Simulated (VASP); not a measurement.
# Co3O4: magnetic orders, part 2 of 3

Wanted: the lowest of several collinear orders of Co3O4. The start is a cell from a database of measured crystal structures.

VASP 6.6.1, plane waves and PAW; the level of theory is named at each step.

Still holding for the runs below: The magnetic state follows from one typed start and may not be the lowest.

So far: Set-up; Magnetic order, start order ferro.

The database entry behind the starting cell differs from later determinations by our own check (0.1 to 0.3 % short, probably kX units), so it need not match the best structure at ambient conditions.

## Step 2: Magnetic order, start order ferro (continued)

Level of this step: PBE, DFT+U (Co d 3.5 eV), spin-polarised, from parallel moments; plane waves and PAW (Co, O) (VASP).

Spin moment in the PAW sphere by atom:

```
atom  spin moment in the PAW sphere (μB)
 Co1                                2.98
 Co2                                2.98
 Co3                                2.98
 Co4                                2.98
 Co5                                2.74
 Co6                                2.74
  O7                                0.30
  O8                                0.30
  O9                                0.30
 O10                                0.30
 O11                                0.30
 O12                                0.30
 O13                                0.30
 O14                                0.30
```

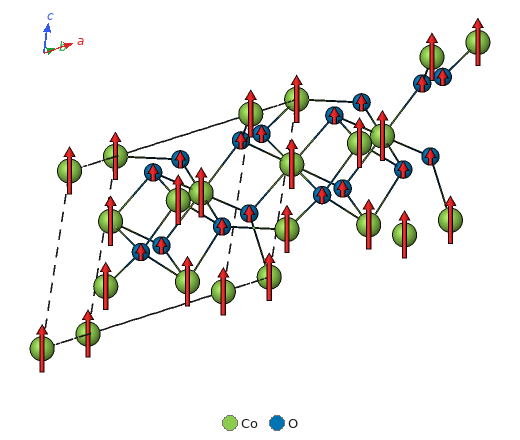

Spin moment in the PAW sphere as arrows, the longest 2.98 μB. Up and down stand for the sign. Arrows give size and sign along the axis of quantisation, drawn up and down the page. Each arrow also spans its atom, so small moments look longer than they are. Bonds to atoms that aren't drawn are left out. 2×1×1 cells are drawn. Some periodic images of atoms are drawn too.

Force by atom:

| atom | x (eV/Å) | y (eV/Å) | z (eV/Å) | size |
| --- | --- | --- | --- | --- |
| Co1 | 0.00 | 0.00 | 0.00 | 0.00 |
| Co2 | 0.00 | 0.00 | 0.00 | 0.00 |
| Co3 | 0.00 | 0.00 | 0.00 | 0.00 |
| Co4 | 0.00 | 0.00 | 0.00 | 0.00 |
| Co5 | 0.00 | 0.00 | 0.00 | 0.00 |
| Co6 | 0.00 | 0.00 | 0.00 | 0.00 |
| O7 | -1.18 | -1.18 | -1.18 | 2.04 |
| O8 | 1.18 | -1.18 | -1.18 | 2.04 |
| O9 | 1.18 | 1.18 | -1.18 | 2.04 |
| O10 | -1.18 | 1.18 | -1.18 | 2.04 |
| O11 | -1.18 | 1.18 | 1.18 | 2.04 |
| O12 | 1.18 | 1.18 | 1.18 | 2.04 |
| O13 | 1.18 | -1.18 | 1.18 | 2.04 |
| O14 | -1.18 | -1.18 | 1.18 | 2.04 |

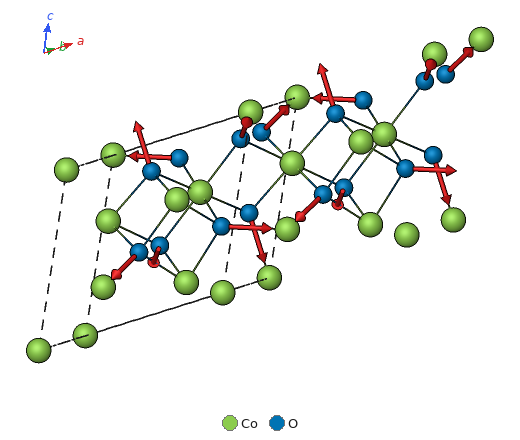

Force as arrows, the longest 2.04 eV/Å. Bonds to atoms that aren't drawn are left out. 2×1×1 cells are drawn. Some periodic images of atoms are drawn too.

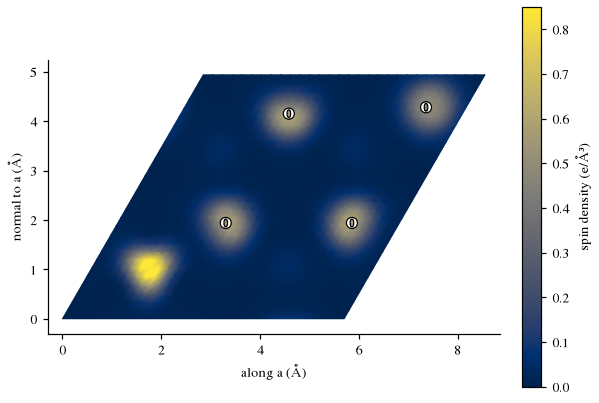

Spin density in the ac plane at fractional y = 0.388, with atoms of O within 0.2 Å of it.

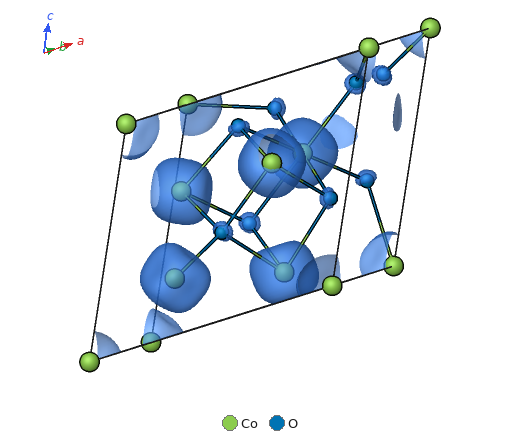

Surface of spin density = 0.53 e/Å³, which holds about 70 % of the integral of its size. Bonds to atoms that aren't drawn are left out.

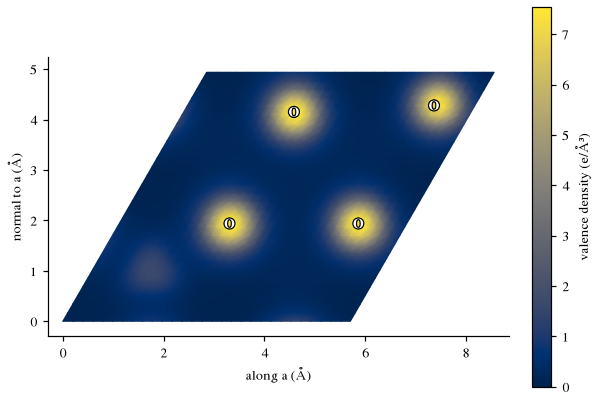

Valence density in the ac plane at fractional y = 0.388, with atoms of O within 0.2 Å of it. It is the smooth field of the valence electrons, not physical close to the nuclei.

The largest moment at the end is 2.98 μB, and the moments of the cell sum to 20.31 μB.

## Step 3: Magnetic order, start order antiferro

This step: PBE, DFT+U (Co d 3.5 eV), spin-polarised, from moments of both signs; plane waves and PAW (Co, O) (VASP 6.6.1).

Input file INCAR:

```
SYSTEM = Co3O4
PREC = Normal
ENCUT = 480
EDIFF = 1E-06
NELM = 150
ISMEAR = -1
SIGMA = 0.1
LREAL = .FALSE.
ALGO = Normal
GGA = PE
NBANDS = 73
ISPIN = 2
MAGMOM = 3 3 -3 -3 3 -3 0 0 0 0 0 0 0 0
LDAU = .TRUE.
LDAUTYPE = 2
LDAUL = 2 -1
LDAUU = 3.5 0
LDAUJ = 0 0
LDAUPRINT = 1
LASPH = .TRUE.
LMAXMIX = 4
LORBIT = 11
LWAVE = .FALSE.
LCHARG = .TRUE.
KPAR = 4
AMIX = 0.2
BMIX = 1E-04
AMIX_MAG = 0.8
BMIX_MAG = 1E-04
```

Input file POSCAR:

```
Co3O4
1.0
    0.0000000000      4.0325000000      4.0325000000
    4.0325000000      0.0000000000      4.0325000000
    4.0325000000      4.0325000000      0.0000000000
Co O
6 8
Direct
    0.6250000000      0.6250000000      0.6250000000
    0.1250000000      0.6250000000      0.6250000000
    0.6250000000      0.6250000000      0.1250000000
    0.6250000000      0.1250000000      0.6250000000
    0.0000000000      0.0000000000      0.0000000000
    0.2500000000      0.2500000000      0.2500000000
    0.3880000000      0.3880000000      0.3880000000
    0.4140000000      0.8620000000      0.8620000000
    0.3880000000      0.3880000000      0.8360000000
    0.8620000000      0.4140000000      0.8620000000
    0.8360000000      0.3880000000      0.3880000000
    0.8620000000      0.8620000000      0.8620000000
    0.3880000000      0.8360000000      0.3880000000
    0.8620000000      0.8620000000      0.4140000000
```

Input file KPOINTS:

```
Automatic mesh
0
Gamma
8 8 8
0 0 0
```

The projector-augmented-wave data sets are Co and O (PBE family, release 64).

Run with:

```
> mpirun -np 4 vasp_std
```

The log of the run:

```text
[... set-up lines as in an earlier step ...]
 entering main loop
       N       E                     dE             d eps       ncg     rms          rms(c)
DAV:   1     0.120226948432E+04    0.12023E+04   -0.42856E+04 17228   0.164E+03
DAV:   2     0.117645953243E+03   -0.10846E+04   -0.97537E+03 17636   0.439E+02
DAV:   3    -0.907246945974E+02   -0.20837E+03   -0.19384E+03 18272   0.208E+02
DAV:   4    -0.103938855866E+03   -0.13214E+02   -0.13002E+02 19913   0.554E+01
DAV:   5    -0.104254473993E+03   -0.31562E+00   -0.31497E+00 20712   0.871E+00    0.655E+01
DAV:   6    -0.923618121149E+02    0.11893E+02   -0.13857E+02 26112   0.992E+01    0.766E+01
DAV:   7    -0.807676811810E+02    0.11594E+02   -0.41327E+01 23666   0.115E+02    0.615E+01
DAV:   8    -0.791634012761E+02    0.16043E+01   -0.13355E+01 25844   0.363E+01    0.349E+01
DAV:   9    -0.804598992087E+02   -0.12965E+01   -0.16516E+01 22235   0.576E+01    0.283E+01
DAV:  10    -0.812811794701E+02   -0.82128E+00   -0.57950E+00 25216   0.263E+01    0.190E+01
DAV:  11    -0.811725558399E+02    0.10862E+00   -0.28414E+00 28112   0.327E+01    0.604E+00
DAV:  12    -0.815372542495E+02   -0.36470E+00   -0.13833E+00 23056   0.131E+01    0.303E+00
DAV:  13    -0.816521593504E+02   -0.11491E+00   -0.21911E-01 26576   0.484E+00    0.240E+00
DAV:  14    -0.817377152293E+02   -0.85556E-01   -0.11594E-01 26438   0.361E+00    0.130E+00
DAV:  15    -0.817988310055E+02   -0.61116E-01   -0.97357E-02 25383   0.196E+00    0.145E+00
DAV:  16    -0.818130472367E+02   -0.14216E-01   -0.28125E-02 20655   0.169E+00    0.155E+00
DAV:  17    -0.818210148716E+02   -0.79676E-02   -0.12032E-02 22656   0.740E-01    0.169E+00
DAV:  18    -0.818128374746E+02    0.81774E-02   -0.17147E-02 22688   0.143E+00    0.146E+00
DAV:  19    -0.818044522212E+02    0.83853E-02   -0.15804E-01 26358   0.334E+00    0.973E-01
DAV:  20    -0.818045224351E+02   -0.70214E-04   -0.55003E-02 28248   0.234E+00    0.807E-01
DAV:  21    -0.818078546083E+02   -0.33322E-02   -0.40794E-02 27524   0.123E+00    0.478E-01
DAV:  22    -0.818129529632E+02   -0.50984E-02   -0.92457E-03 26256   0.977E-01    0.395E-01
DAV:  23    -0.818183916721E+02   -0.54387E-02   -0.96271E-03 27708   0.928E-01    0.354E-01
DAV:  24    -0.818269663525E+02   -0.85747E-02   -0.12223E-02 29578   0.123E+00    0.312E-01
DAV:  25    -0.818312840235E+02   -0.43177E-02   -0.55817E-03 25023   0.693E-01    0.308E-01
DAV:  26    -0.818335287560E+02   -0.22447E-02   -0.14045E-03 25855   0.328E-01    0.295E-01
DAV:  27    -0.818407330131E+02   -0.72043E-02   -0.62989E-03 29539   0.100E+00    0.283E-01
DAV:  28    -0.818577566339E+02   -0.17024E-01   -0.46423E-02 28288   0.276E+00    0.307E-01
DAV:  29    -0.818588540022E+02   -0.10974E-02   -0.96561E-03 19378   0.733E-01    0.264E-01
DAV:  30    -0.818713456945E+02   -0.12492E-01   -0.30489E-02 28384   0.225E+00    0.262E-01
[...]
DAV:  46    -0.819059007174E+02   -0.74235E-04   -0.29194E-03 28343   0.782E-01    0.627E-02
DAV:  47    -0.819059427623E+02   -0.42045E-04   -0.73137E-04 21126   0.176E-01    0.557E-02
DAV:  48    -0.819059731890E+02   -0.30427E-04   -0.95699E-05 22058   0.123E-01    0.286E-02
DAV:  49    -0.819059251056E+02    0.48083E-04   -0.48970E-04 27421   0.361E-01    0.368E-02
DAV:  50    -0.819059787255E+02   -0.53620E-04   -0.19019E-04 26486   0.212E-01    0.216E-02
DAV:  51    -0.819059840096E+02   -0.52841E-05   -0.69974E-05 29628   0.121E-01    0.122E-02
DAV:  52    -0.819059865532E+02   -0.25436E-05   -0.24951E-04 26748   0.242E-01    0.128E-02
DAV:  53    -0.819059898347E+02   -0.32815E-05   -0.31466E-05 20674   0.408E-02    0.119E-02
DAV:  54    -0.819059842639E+02    0.55708E-05   -0.17794E-05 24153   0.565E-02    0.131E-02
DAV:  55    -0.819059884779E+02   -0.42140E-05   -0.46925E-06 17171   0.288E-02    0.113E-02
DAV:  56    -0.819059933167E+02   -0.48388E-05   -0.95941E-06 16417   0.512E-02    0.393E-03
DAV:  57    -0.819059930990E+02    0.21767E-06   -0.38291E-06 12173   0.305E-02
   1 F= -.81905993E+02 E0= -.81831667E+02  d E =-.148652E+00  mag=    -0.0000
```

It took 7.1 min on 4 MPI ranks of Intel Xeon 6975P-C (Granite Rapids), shared host; peak memory 2.8 GiB; 22 min of CPU time.

OUTCAR, selected parts (step 3):

```text
 Found     59 irreducible k-points:

   k-points           NKPTS =     59   k-points in BZ     NKDIM =     59   number of bands    NBANDS=     73

   NELECT =     102.0000    total number of electrons

atom =   1  type =  1  l = 2

 onsite density matrix

spin component  1

  0.9829 -0.0009 -0.0084 -0.0008  0.0011
 -0.0009  0.9812  0.0025 -0.0009 -0.0043
 -0.0084  0.0025  1.0090  0.0032 -0.0224
 -0.0008 -0.0009  0.0032  0.9829  0.0078
  0.0011 -0.0043 -0.0224  0.0078  1.0348

spin component  2

  0.3601  0.2631  0.0531 -0.0186  0.0214
  0.2631  0.7490  0.0059  0.2631 -0.0102
  0.0531  0.0059  0.3493 -0.0451 -0.0083
 -0.0186  0.2631 -0.0451  0.3601 -0.0353
  0.0214 -0.0102 -0.0083 -0.0353  0.3589

 occupancies and eigenvectors

  o =  0.1210  v =  0.0000  0.0000  0.0000  0.0000  0.0000 -0.6084  0.5094  0.0077 -0.6084 -0.0133      0.0000  0.0000  0.0000  0.0000  0.0000  0.0000  0.0000  0.0000  0.0000  0.0000
  o =  0.2796  v =  0.0000  0.0000  0.0000  0.0000  0.0000  0.4447  0.0000 -0.6733 -0.4447 -0.3887      0.0000  0.0000  0.0000  0.0000  0.0000  0.0000  0.0000  0.0000  0.0000  0.0000
  o =  0.3633  v =  0.0000  0.0000  0.0000  0.0000  0.0000 -0.0001 -0.0304  0.4998 -0.0001 -0.8656      0.0000  0.0000  0.0000  0.0000  0.0000  0.0000  0.0000  0.0000  0.0000  0.0000
  o =  0.4437  v =  0.0000  0.0000  0.0000  0.0000  0.0000  0.5498  0.0000  0.5447 -0.5498  0.3145      0.0000  0.0000  0.0000  0.0000  0.0000  0.0000  0.0000  0.0000  0.0000  0.0000
  o =  0.9698  v =  0.0000  0.0000  0.0000  0.0000  0.0000 -0.3604 -0.8600 -0.0131 -0.3604  0.0227      0.0000  0.0000  0.0000  0.0000  0.0000  0.0000  0.0000  0.0000  0.0000  0.0000
  o =  0.9786  v =  0.6219  0.0000  0.4121 -0.6219  0.2379  0.0000  0.0000  0.0000  0.0000  0.0000      0.0000  0.0000  0.0000  0.0000  0.0000  0.0000  0.0000  0.0000  0.0000  0.0000
  o =  0.9802  v =  0.4304  0.7934  0.0039  0.4304 -0.0067  0.0000  0.0000  0.0000  0.0000  0.0000      0.0000  0.0000  0.0000  0.0000  0.0000  0.0000  0.0000  0.0000  0.0000  0.0000
  o =  0.9819  v =  0.5557 -0.6042  0.0661  0.5557 -0.1145  0.0000  0.0000  0.0000  0.0000  0.0000      0.0000  0.0000  0.0000  0.0000  0.0000  0.0000  0.0000  0.0000  0.0000  0.0000
  o =  1.0012  v =  0.3365 -0.0000 -0.7617 -0.3365 -0.4398  0.0000  0.0000  0.0000  0.0000  0.0000      0.0000  0.0000  0.0000  0.0000  0.0000  0.0000  0.0000  0.0000  0.0000  0.0000
  o =  1.0489  v = -0.0775  0.0744  0.4956 -0.0775 -0.8584  0.0000  0.0000  0.0000  0.0000  0.0000      0.0000  0.0000  0.0000  0.0000  0.0000  0.0000  0.0000  0.0000  0.0000  0.0000

atom =   2  type =  1  l = 2

 onsite density matrix

spin component  1

  0.9829  0.0009  0.0084 -0.0008 -0.0011
  0.0009  0.9812  0.0025  0.0009 -0.0043
  0.0084  0.0025  1.0090 -0.0032 -0.0224
 -0.0008  0.0009 -0.0032  0.9829 -0.0078
 -0.0011 -0.0043 -0.0224 -0.0078  1.0348

spin component  2

  0.3601 -0.2631 -0.0531 -0.0186 -0.0214
 -0.2631  0.7490  0.0059 -0.2631 -0.0102
 -0.0531  0.0059  0.3493  0.0451 -0.0083
 -0.0186 -0.2631  0.0451  0.3601  0.0353
 -0.0214 -0.0102 -0.0083  0.0353  0.3589

 occupancies and eigenvectors

  o =  0.1210  v =  0.0000  0.0000  0.0000  0.0000  0.0000 -0.6084 -0.5094 -0.0077 -0.6084  0.0133      0.0000  0.0000  0.0000  0.0000  0.0000  0.0000  0.0000  0.0000  0.0000  0.0000
  o =  0.2796  v =  0.0000  0.0000  0.0000  0.0000  0.0000  0.4447 -0.0000  0.6733 -0.4447  0.3887      0.0000  0.0000  0.0000  0.0000  0.0000  0.0000  0.0000  0.0000  0.0000  0.0000
  o =  0.3633  v =  0.0000  0.0000  0.0000  0.0000  0.0000 -0.0001  0.0304 -0.4998 -0.0001  0.8656      0.0000  0.0000  0.0000  0.0000  0.0000  0.0000  0.0000  0.0000  0.0000  0.0000
  o =  0.4437  v =  0.0000  0.0000  0.0000  0.0000  0.0000  0.5498 -0.0000 -0.5447 -0.5498 -0.3145      0.0000  0.0000  0.0000  0.0000  0.0000  0.0000  0.0000  0.0000  0.0000  0.0000
  o =  0.9698  v =  0.0000  0.0000  0.0000  0.0000  0.0000  0.3604 -0.8600 -0.0131  0.3604  0.0227      0.0000  0.0000  0.0000  0.0000  0.0000  0.0000  0.0000  0.0000  0.0000  0.0000
  o =  0.9786  v =  0.6219 -0.0000 -0.4121 -0.6219 -0.2379  0.0000  0.0000  0.0000  0.0000  0.0000      0.0000  0.0000  0.0000  0.0000  0.0000  0.0000  0.0000  0.0000  0.0000  0.0000
  o =  0.9802  v = -0.4304  0.7934  0.0039 -0.4304 -0.0067  0.0000  0.0000  0.0000  0.0000  0.0000      0.0000  0.0000  0.0000  0.0000  0.0000  0.0000  0.0000  0.0000  0.0000  0.0000
  o =  0.9819  v =  0.5557  0.6042 -0.0661  0.5557  0.1145  0.0000  0.0000  0.0000  0.0000  0.0000      0.0000  0.0000  0.0000  0.0000  0.0000  0.0000  0.0000  0.0000  0.0000  0.0000
  o =  1.0012  v =  0.3365  0.0000  0.7617 -0.3365  0.4398  0.0000  0.0000  0.0000  0.0000  0.0000      0.0000  0.0000  0.0000  0.0000  0.0000  0.0000  0.0000  0.0000  0.0000  0.0000
  o =  1.0489  v = -0.0775 -0.0744 -0.4956 -0.0775  0.8584  0.0000  0.0000  0.0000  0.0000  0.0000      0.0000  0.0000  0.0000  0.0000  0.0000  0.0000  0.0000  0.0000  0.0000  0.0000

atom =   3  type =  1  l = 2

 onsite density matrix

spin component  1

  0.3601 -0.2631  0.0531  0.0186  0.0214
 -0.2631  0.7490 -0.0059  0.2631  0.0102
  0.0531 -0.0059  0.3493  0.0451 -0.0083
  0.0186  0.2631  0.0451  0.3601  0.0353
  0.0214  0.0102 -0.0083  0.0353  0.3589

spin component  2

  0.9829  0.0009 -0.0084  0.0008  0.0011
  0.0009  0.9812 -0.0025 -0.0009  0.0043
 -0.0084 -0.0025  1.0090 -0.0032 -0.0224
[...]
o =  0.9629  v =  0.0000  0.0000  0.0000  0.0000  0.0000 -0.0000  0.0000 -0.8660  0.0000 -0.5000      0.0000  0.0000  0.0000  0.0000  0.0000  0.0000  0.0000  0.0000  0.0000  0.0000
  o =  0.9641  v =  0.0000  0.0000  0.0000  0.0000  0.0000  0.0000  0.1737 -0.4924 -0.0000  0.8529      0.0000  0.0000  0.0000  0.0000  0.0000  0.0000  0.0000  0.0000  0.0000  0.0000
  o =  0.9838  v =  0.0000  0.0000  0.0000  0.0000  0.0000 -0.0000 -0.9848 -0.0868  0.0000  0.1504      0.0000  0.0000  0.0000  0.0000  0.0000  0.0000  0.0000  0.0000  0.0000  0.0000
  o =  0.9865  v =  0.0000  0.0000  0.0000  0.0000  0.0000  0.7071 -0.0000 -0.0000 -0.7071  0.0000      0.0000  0.0000  0.0000  0.0000  0.0000  0.0000  0.0000  0.0000  0.0000  0.0000
  o =  0.9867  v =  0.0000  0.0000  0.0000  0.0000  0.0000 -0.7071 -0.0000 -0.0000 -0.7071  0.0000      0.0000  0.0000  0.0000  0.0000  0.0000  0.0000  0.0000  0.0000  0.0000  0.0000

 E-fermi :   6.8967

 spin component 1
 k-point     1 :       0.0000    0.0000    0.0000
  band No.  band energies     occupation
    ...
     47       5.4997      1.00000
     48       5.8776      0.99996
     49       6.5451      0.97114
     50       6.6042      0.94910
     51       6.6668      0.90882
     52       7.3301      0.01295
     53       7.7237      0.00026
     54       7.8069      0.00011
     55       8.3009      0.00000
     56       9.4872      0.00000
    ...

 k-point     2 :       0.1250    0.0000    0.0000
  band No.  band energies     occupation
    ...
     47       5.5393      1.00000
     48       5.8987      0.99995
     49       6.5126      0.97899
     50       6.5871      0.95675
     51       6.6328      0.93336
     52       7.3180      0.01460
     53       7.6551      0.00051
     54       7.8070      0.00011
     55       8.2916      0.00000
     56       9.4370      0.00000
    ...

 k-point     3 :       0.2500    0.0000    0.0000
  band No.  band energies     occupation
    ...
     47       5.6458      1.00000
     48       5.9490      0.99992
     49       6.3943      0.99347
     50       6.5570      0.96761
     51       6.5629      0.96573
     52       7.2992      0.01755
     53       7.4858      0.00276
     54       7.8108      0.00011
     55       8.2724      0.00000
     56       9.3368      0.00000
    ...

 k-point     4 :       0.3750    0.0000    0.0000
  band No.  band energies     occupation
    ...
     47       5.7631      0.99999
     48       5.9737      0.99990
     49       6.2628      0.99824
     50       6.4698      0.98621
     51       6.5645      0.96520
     52       7.2904      0.01915
     53       7.2992      0.01756
     54       7.8198      0.00010
     55       8.2577      0.00000
     56       9.2296      0.00000
    ...

  Total       21.2189617     21.1777465     21.1777465      0.0000000      0.0000000      0.0000000
  in kB      259.2278082    258.7242896    258.7242896      0.0000000      0.0000000      0.0000000
  external PRESSURE =     258.8921291 kB  Pullay stress =       0.0000000 kB

 POSITION                                       TOTAL-FORCE (eV/Angst)
 -----------------------------------------------------------------------------------
      5.04062      5.04062      5.04062        -0.120217     -0.153323     -0.153323
      5.04062      3.02437      3.02437        -0.120217      0.153323      0.153323
      3.02437      3.02437      5.04062        -0.120217     -0.153323      0.153323
      3.02437      5.04062      3.02437        -0.120217      0.153323     -0.153323
      0.00000      0.00000      0.00000        -0.153220      0.000000     -0.000000
      2.01625      2.01625      2.01625        -0.153220      0.000000     -0.000000
      3.12922      3.12922      3.12922        -0.880228     -0.917507     -0.917507
      6.95203      5.14547      5.14547         1.077055     -0.871015     -0.871015
      4.93578      4.93578      3.12922         1.077055      0.871015     -0.871015
      5.14547      6.95203      5.14547        -0.880228      0.917507     -0.917507
      3.12922      4.93578      4.93578        -0.880228      0.917507      0.917507
      6.95203      6.95203      6.95203         1.077055      0.871015      0.871015
      4.93578      3.12922      4.93578         1.077055     -0.871015      0.871015
      5.14547      5.14547      6.95203        -0.880228     -0.917507      0.917507
 -----------------------------------------------------------------------------------
    total drift:                                0.000166      0.000002      0.000002

  FREE ENERGIE OF THE ION-ELECTRON SYSTEM (eV)
  ---------------------------------------------------
  free  energy   TOTEN  =       -81.9059930990 eV

  energy  without entropy=      -81.7573409012  energy(sigma->0) =      -81.83166700

 total charge
# of ion       s       p       d       tot
------------------------------------------
    1        0.433   0.672   7.132   8.238
    2        0.433   0.672   7.132   8.238
    3        0.433   0.672   7.132   8.238
    4        0.433   0.672   7.132   8.238
    5        0.374   0.478   7.165   8.018
    6        0.374   0.478   7.165   8.018
    7        1.570   3.506   0.000   5.077
    8        1.571   3.502   0.000   5.074
    9        1.571   3.502   0.000   5.074
   10        1.570   3.506   0.000   5.077
   11        1.570   3.506   0.000   5.077
   12        1.571   3.502   0.000   5.074
   13        1.571   3.502   0.000   5.074
   14        1.570   3.506   0.000   5.077
--------------------------------------------------
tot         15.049  31.681  42.859  89.589

 magnetization (x)
# of ion       s       p       d       tot
------------------------------------------
    1        0.005   0.005   2.811   2.821
    2        0.005   0.005   2.811   2.821
    3       -0.005  -0.005  -2.811  -2.821
    4       -0.005  -0.005  -2.811  -2.821
    5        0.015   0.053   2.573   2.641
    6       -0.015  -0.053  -2.573  -2.641
    7       -0.008  -0.062   0.000  -0.070
    8       -0.001   0.016   0.000   0.015
    9        0.001  -0.016   0.000  -0.015
   10        0.008   0.062   0.000   0.070
   11       -0.008  -0.062   0.000  -0.070
   12       -0.001   0.016   0.000   0.015
   13        0.001  -0.016   0.000  -0.015
   14        0.008   0.062   0.000   0.070
--------------------------------------------------
tot          0.000   0.000  -0.000  -0.000

[... 7 parts as in an earlier step ...]

[... 10 further parts left out ...]
```

This step gave:

* electronic cycles: 57
* free energy (TOTEN): -81.9060 eV
* energy at zero smearing: -81.8317 eV
* Fermi energy: 6.897 eV

[end of part 2 of 3]

[Lines on the potential files, build, host, timing and source positions are cut from VASP's logs without a mark.]

[Logs are printed without paths, hosts, clocks, repeated set-up lines and the standing remarks that a program may print on its own settings, such as how far it seeks lower states.]

[Hosts, paths, dates, database ids (printed as entryN), source tags and the programs' standing remarks are cut or masked in the printed files.]

[Runs that stopped without an error message from VASP are left out.]

[In band tables of VASP the shares of atoms and orbitals are scaled to a sum of 1 inside the atoms' spheres.]
